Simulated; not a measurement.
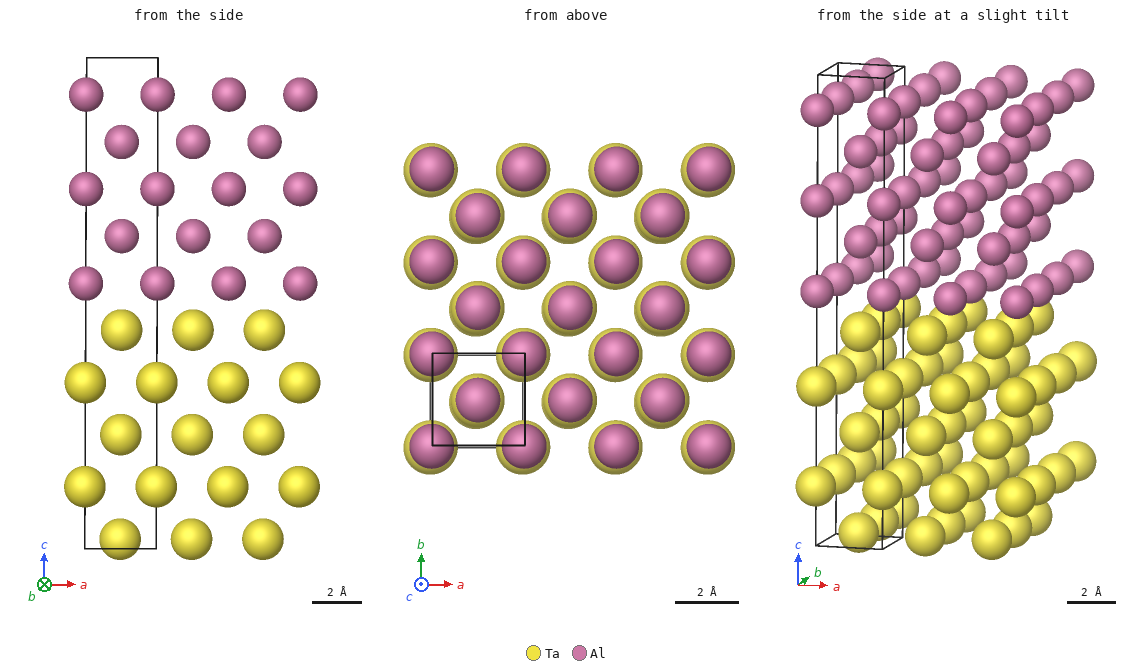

A spheres-only picture of a periodic stack of two materials, seen from the side, from above and from the side at a slight tilt; the box is the simulation cell in a reduced setting, and 3×3 cells are drawn in the plane (a layer on the cell's face shows at both ends).

### Name the layers and the planes on which they meet.

Ta (1 0 0) (Fm-3m, 5 atoms) and Al (1 0 0) (Fm-3m, 5 atoms).

### Give the in-plane cell and the period of the stack.

The in-plane vectors are 2.95 and 2.95 Å long, those of Ta, to which Al is strained; the stack repeats after 20.3 Å.

The atoms and the stacking vector were relaxed with the program, DFT PBEsol, scalar-relativistic, plane waves, PAW, the in-plane cell held. The two parents, named as they started, are listed structures, not always the stable forms, and thin layers can change their stacking on relaxation.

Run time: the PBEsol cell relaxation behind this (10 atoms in its input) needed 4 min of wall time on one thread (processor not recorded). The program was a development build.
